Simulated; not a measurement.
**NiTe2 (P-3m1): electron–phonon coupling and resistivity**

Aim: how strongly do electrons couple to phonons in NiTe2 (P-3m1), and what resistivity does that give?

Program: an electronic-structure code. Level of theory: DFT PBEsol, scalar-relativistic, plane waves, PAW; PAW set soft_1. Results are calculated unless marked as measured.

Experimental background.

“Topological Type-II Dirac Fermions Approaching the Fermi Level in a Transition Metal Dichalcogenide NiTe2” (2018, arxiv:1808.07610) reports for NiTe2, by low-temperature heat capacity (single crystal grown from Te solution): Sommerfeld coefficient γ (electronic specific heat coefficient) 5.71 mJ/(mol K²).

This is a report of a sequence of runs, with most program output left out.

## (1) The structure

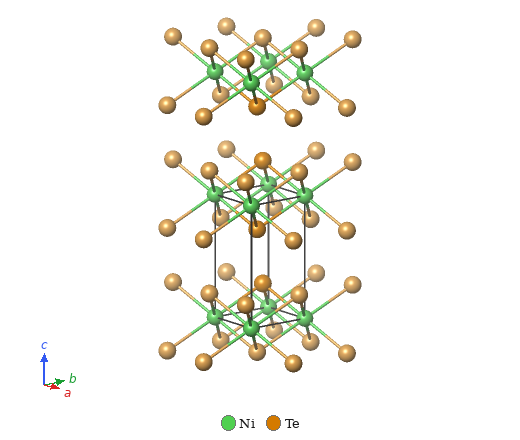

The starting structure, seen slightly off an axis (nickel green, tellurium orange). 1×1×2 cells are drawn. Some periodic images of atoms are drawn too.

As a file:

```cif
data_structure
_symmetry_space_group_name_H-M 'P-3m1'
_symmetry_Int_Tables_number 164
_cell_length_a 3.8610
_cell_length_b 3.8610
_cell_length_c 5.2970
_cell_angle_alpha 90.000
_cell_angle_beta 90.000
_cell_angle_gamma 120.000
_cell_volume 68.38
loop_
_atom_site_label
_atom_site_type_symbol
_atom_site_symmetry_multiplicity
_atom_site_Wyckoff_symbol
_atom_site_fract_x
_atom_site_fract_y
_atom_site_fract_z
_atom_site_occupancy
Ni1 Ni 1 a 0.00000 0.00000 0.00000 1
Te1 Te 2 d 0.33333 0.66667 0.25000 1
```

## (2) Relaxation

The structure is brought to rest under this functional.

File input.yaml:

```yaml
crystal:
  lattice:
    - [3.861, 0.0, 0.0]
    - [-1.9305, 3.343724084, 0.0]
    - [0.0, 0.0, 5.297]
  atoms:
    - { symbol: Ni, position: [0.0, 0.0, 0.0] }
    - { symbol: Te, position: [0.3333333333, 0.6666666667, 0.25] }
    - { symbol: Te, position: [0.6666666667, 0.3333333333, 0.75] }
kpoints:
  mp_grid: { grid: [9, 9, 6] }
hamiltonian:
  xc: pbesol
  pseudopotentials: { kind: paw, paw: { folder: soft_1 }, xc_functional: pbe }
scf:
  occupations: { method: gaussian, width: 0.1 }
output:
  forces: true
  stress: true
  eigenvalues: true
  write_density: true
  write_potential: true
  elf: true
  volumetric_format: npy
relax:
  adjacent_minimum: "off"
  f_tol: 0.005
  max_steps: 80
  cell: { stress_tol: 0.05 }
```

Run with:

```console
$ dft run input.yaml --threads 4 --pin off --max-ram 12288MiB --backend cpu --events-out ev --progress --plain --runs-dir out
```

Run time: 11 s. Hardware: 4 threads of Intel Xeon Platinum 8488C (Sapphire Rapids), shared host; peak memory 0.51 GiB; 39 s of CPU time.

This run has no spin polarisation, although Ni can carry a moment.

The steps of the relaxation:

```tsv
step	energy less that of the first step (eV)	largest force component (eV/Å)	pressure (GPa)	volume (Å³)
1	0.0000	0.2693	-3.23	68.38
2	-0.0096	0.0381	3.02	62.80
3	-0.0292	0.1411	-0.06	66.01
4	-0.0323	0.0355	0.02	65.51
5	-0.0325	0.0028	-0.03	65.43
6*	-0.0316	0.0026	-0.03	65.43
```

Relaxation steps marked * repeat the geometry before them on a plane-wave basis chosen anew for their cell, so energy and pressure can jump there.

Forces are held to the 12 operations that the run works with; a distortion that breaks them can't arise in this run.

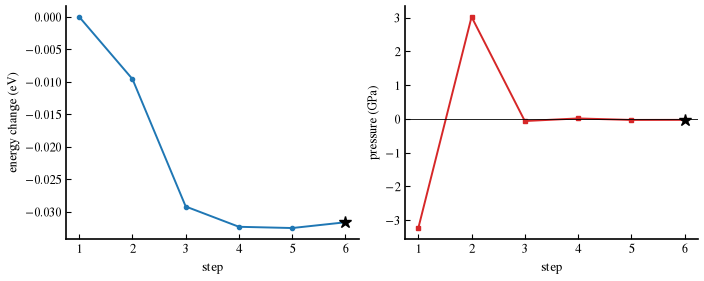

Energy and pressure along the relaxation. Stars mark steps on a basis chosen anew.

```tsv
conventional cell, symmetrised	before	after	change
a (Å)	3.861	3.837	-0.6 %
b (Å)	3.861	3.837	-0.6 %
c (Å)	5.297	5.132	-3.1 %
volume (Å³/atom)	22.79	21.81	-4.3 %
```

The relaxed structure:

```
Ni Te
1.0
     3.83679    0.00000    0.00000
    -1.91840    3.32276    0.00000
     0.00000    0.00000    5.13205
Ni Te
1 2
Direct
  0.00000 0.00000 0.00000
  0.33333 0.66667 0.25151
  0.66667 0.33333 0.74849
```

This step gave:

| Quantity | Value |
| --- | --- |
| pressure | -0.02691 GPa |
| volume per atom | 21.81 Å³/atom |
| metallic on mesh | yes |
| gap on the k-mesh | 0 eV |

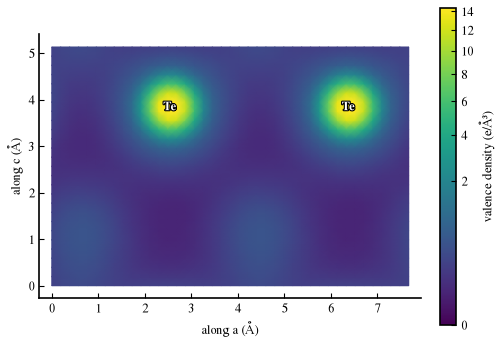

Valence density in the ac plane at fractional y = 0.333, with atoms of Te within 0.2 Å of it. It is the smooth field of the valence electrons, not physical close to the nuclei. The colour scale is stretched toward low values.

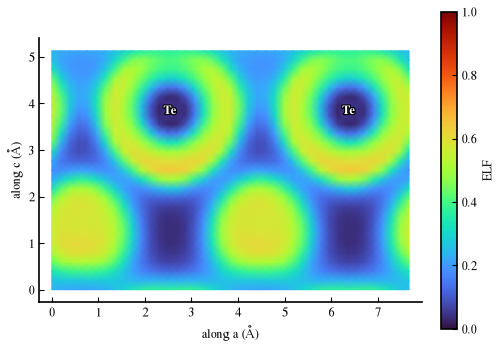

ELF in the ac plane at fractional y = 0.333, with atoms of Te within 0.2 Å of it. It is the smooth field of the valence electrons, not physical close to the nuclei.

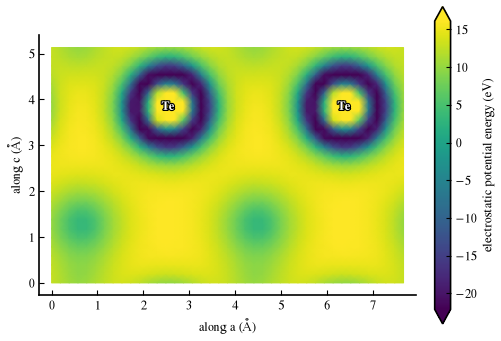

Electrostatic potential energy in the ac plane at fractional y = 0.333, with atoms of Te within 0.2 Å of it. With pseudopotentials it is smooth inside the atoms' cores, unlike the true potential.

The largest force is now 0.0026 eV/Å and the largest stress component 0.043 GPa.

## (3) Relaxing tightly for phonons

Residual forces and stress shift phonon frequencies, so the cell is relaxed again, with tight thresholds and the mesh and smearing of this input.

input.yaml, the sections that differ from step 2:

```yaml
crystal:
  lattice:
    - [3.8367924128, 0.0, 0.0]
    - [-1.9183962064, 3.3227596985, 0.0]
    - [0.0, 0.0, 5.1320537168]
  atoms:
    - { symbol: Ni, position: [0.0, 0.0, 0.0] }
    - { symbol: Te, position: [0.3333333333, 0.6666666667, 0.2515129592] }
    - { symbol: Te, position: [0.6666666667, 0.3333333333, 0.7484870408] }
scf:
  occupations: { method: methfessel_paxton, width: 0.2 }
relax:
  adjacent_minimum: "off"
  f_tol: 0.001
  max_steps: 60
  cell: { stress_tol: 0.01 }
# kpoints, hamiltonian, output: as in step 2
```

Elapsed: 9.8 s, on 4 threads; peak memory 0.48 GiB; 35 s of CPU time.

Little changed from the start: no atom moved by 0.005 Å and no cell edge by 0.1 %.

Numbers from this step:

```yaml
pressure: 3.49e-4 GPa
```

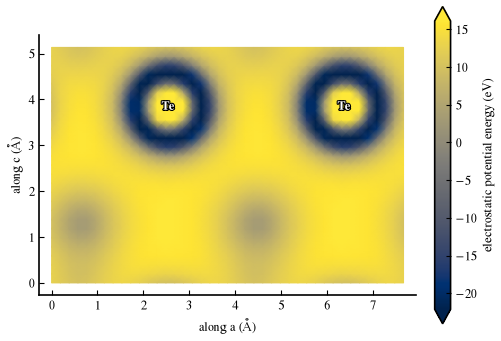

Electrostatic potential energy in the ac plane at fractional y = 0.333, with atoms of Te within 0.2 Å of it. With pseudopotentials it is smooth inside the atoms' cores, unlike the true potential.

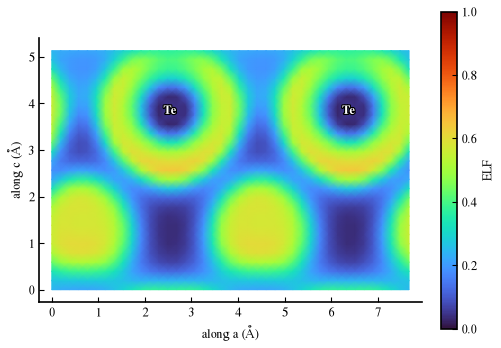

ELF in the ac plane at fractional y = 0.333, with atoms of Te within 0.2 Å of it. It is the smooth field of the valence electrons, not physical close to the nuclei.

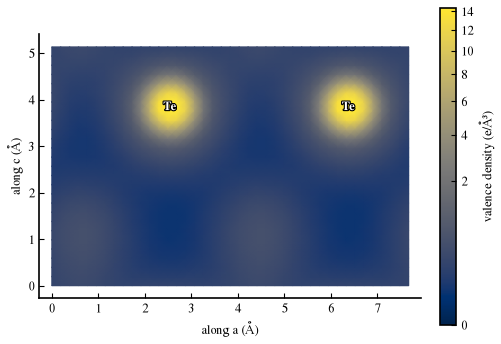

Valence density in the ac plane at fractional y = 0.333, with atoms of Te within 0.2 Å of it. It is the smooth field of the valence electrons, not physical close to the nuclei. The colour scale is stretched toward low values.

The largest force is now 4.5e-5 eV/Å and the largest stress component 0.0015 GPa, small enough for phonons.

## (4) Phonons: q 2×2×2, k 6×6×4

Before any scattering is computed, the phonons show whether the structure is a minimum.

File input.yaml:

```yaml
crystal:
  lattice:
    - [3.8358833166, 0.0, 0.0]
    - [-1.9179416583, 3.3219723982, 0.0]
    - [0.0, 0.0, 5.133806882]
  atoms:
    - { symbol: Ni, position: [0.0, 0.0, 0.0] }
    - { symbol: Te, position: [0.3333333333, 0.6666666667, 0.2514370087] }
    - { symbol: Te, position: [0.6666666667, 0.3333333333, 0.7485629913] }
kpoints:
  mp_grid: { grid: [6, 6, 4] }
hamiltonian:
  xc: pbesol
  pseudopotentials: { kind: paw, paw: { folder: soft_1 }, xc_functional: pbe }
scf:
  occupations: { method: methfessel_paxton, width: 0.2 }
output:
  eigenvalues: true
phonons:
  method: dfpt
  qmesh: [2, 2, 2]
  temperatures: { t_max: 1000, t_step: 50 }
  qpath:
    path:
      - [[0.0, 0.0, 0.0], [0.5, 0.0, 0.0], [0.33333333, 0.33333333, 0.0], [0.0, 0.0, 0.0], [0.0, 0.0, 0.5], [0.5, 0.0, 0.5], [0.33333333, 0.33333333, 0.5], [0.0, 0.0, 0.5]]
      - [[0.5, 0.0, 0.5], [0.5, 0.0, 0.0]]
      - [[0.33333333, 0.33333333, 0.5], [0.33333333, 0.33333333, 0.0]]
    npoints: 10
```

Run time: 48 s. Hardware: 4 threads; peak memory 0.67 GiB; 2.8 min of CPU time.

This step gave:

```yaml
zero_point_energy: 0.07539 eV/cell
share_of_imaginary_modes_in_the_plain_interpolation_between_solved_wavevectors: 0
highest_frequency_solved_or_plainly_interpolated: 227.3 cm⁻¹
debye_temperature_second_moment: 276 K
```

Solved on the 2×2×2 mesh alone; all other wavevectors are interpolated. The phonon branches at the labelled points (cm⁻¹):

```tsv
point	branch 1	branch 2	branch 3	branch 4	branch 5	branch 6	branch 7	branch 8	branch 9
Γ	0	0	0	98	98	158	208	227	227
M	80	83	95	102	113	140	197	215	223
K	90	90	95	111	111	132	196	219	219
Γ	0	0	0	98	98	158	208	227	227
A	34	34	68	103	103	138	200	222	222
L	68	70	78	95	133	148	200	222	226
H	76	93	93	117	117	136	198	222	222
A	34	34	68	103	103	138	200	222	222
jump to L	68	70	78	95	133	148	200	222	226
M	80	83	95	102	113	140	197	215	223
jump to H	76	93	93	117	117	136	198	222	222
K	90	90	95	111	111	132	196	219	219
```

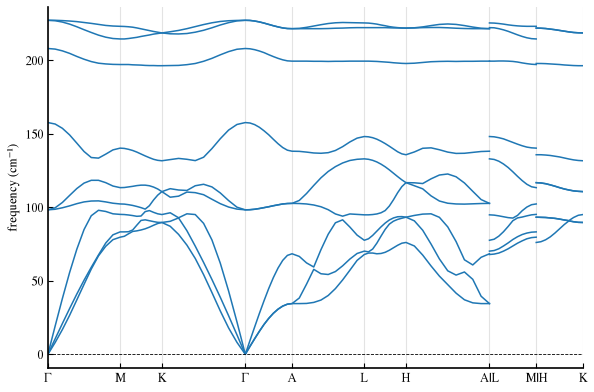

Phonon branches along the path.

Lowest modes at the softest wavevector of the mesh. Modes at q = (0.000, 0.000, 0.500), with each element's share of the kinetic energy:

```tsv
mode	frequency (cm⁻¹)	Ni %	Te %
1	34.5	17	83
2	34.5	17	83
3	68.4	17	83
4	102.7	0	100
5	102.7	0	100
6	138.2	0	100
```

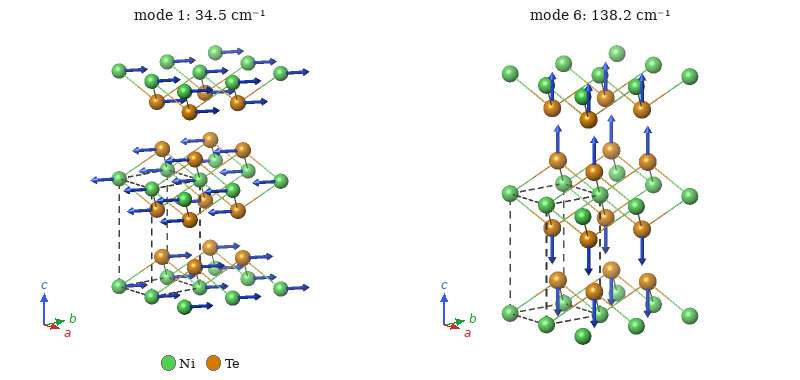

Displacement patterns of modes 1 and 6 at q = (0.000, 0.000, 0.500); arrows are exaggerated. Bonds to atoms that aren't drawn are left out. 2×2×2 cells are drawn. Some periodic images of atoms are drawn too.

Among the solved wavevectors the lowest mode, translations apart, is 34.5 cm⁻¹, so these are real on this k mesh.

## (5) Resistivity: q 2×2×2, k 6×6×4, scattering 8×8×8

A first run on coarse meshes.

input.yaml, as its differences from that of step 4:

```diff
@@ -28 +28,6 @@
     npoints: 10
+  electrical_resistivity:
+    mesh: [8, 8, 8]
+    temperatures: [20.0, 50.0, 77.0, 100.0, 150.0, 200.0, 300.0, 400.0, 600.0, 800.0]
+  superconductivity: { mesh: [8, 8, 8], eliashberg_equations: false }
+  electron_occupations: "off"
```

Elapsed: 83 s, on 4 threads; peak memory 0.93 GiB; 5 min of CPU time.

Numbers from this step:

- resistivity at 300 K: 19.91 μΩ cm, mean of the axes
- coupling constant λ: 0.4665
- density of states at the Fermi level: 0.8149 states/eV a spin and cell
- log mean phonon energy ħω_log: 10.7 meV
- transport coupling constant λ_tr: 0.479, 0.479, 0.4853 (xx, yy, zz)
- Drude plasma energy: 5.141, 5.141, 5.444 eV (xx, yy, zz)
- resistivity times mean free path: 12.9, 12.9, 11.89 × 10⁻¹⁶ Ω m² (xx, yy, zz)
- second-moment phonon energy ħω₂: 13.67 meV

Phonon-limited, linearised Boltzmann equation on a 8x8x8 mesh. Resistivity against temperature; values in μΩ cm:

```tsv
temperature (K)	along x	along z
20	0.136	0.125
50	1.74	1.54
77	3.83	3.39
100	5.66	5.03
150	9.53	8.50
200	13.3	11.9
300	20.7	18.4
400	27.9	24.8
600	42.1	37.3
800	56.1	49.4
```

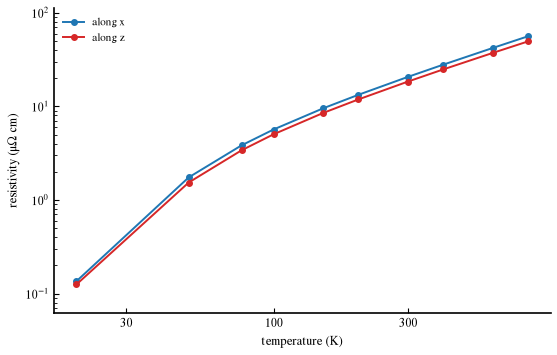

Resistivity against temperature.

Some states were left unconverged by the eigensolver. By its own test the run is not converged in the mesh. λ = 0.467 and 19.9 μΩ cm at 300 K. The run's own test puts 61 % between its two finest meshes on the component of the resistivity at 300 K that moves most, so it is not converged. By the run's own test λ moves by 27 % between its two finest scattering meshes.

[end of part 1 of 2]

[Logs are printed without paths, hosts, clocks, repeated set-up lines and the standing remarks that a program may print on its own settings, such as how far it seeks lower states.]

[Hosts, paths, dates, database ids (printed as entryN), source tags and the programs' standing remarks are cut or masked in the printed files.]
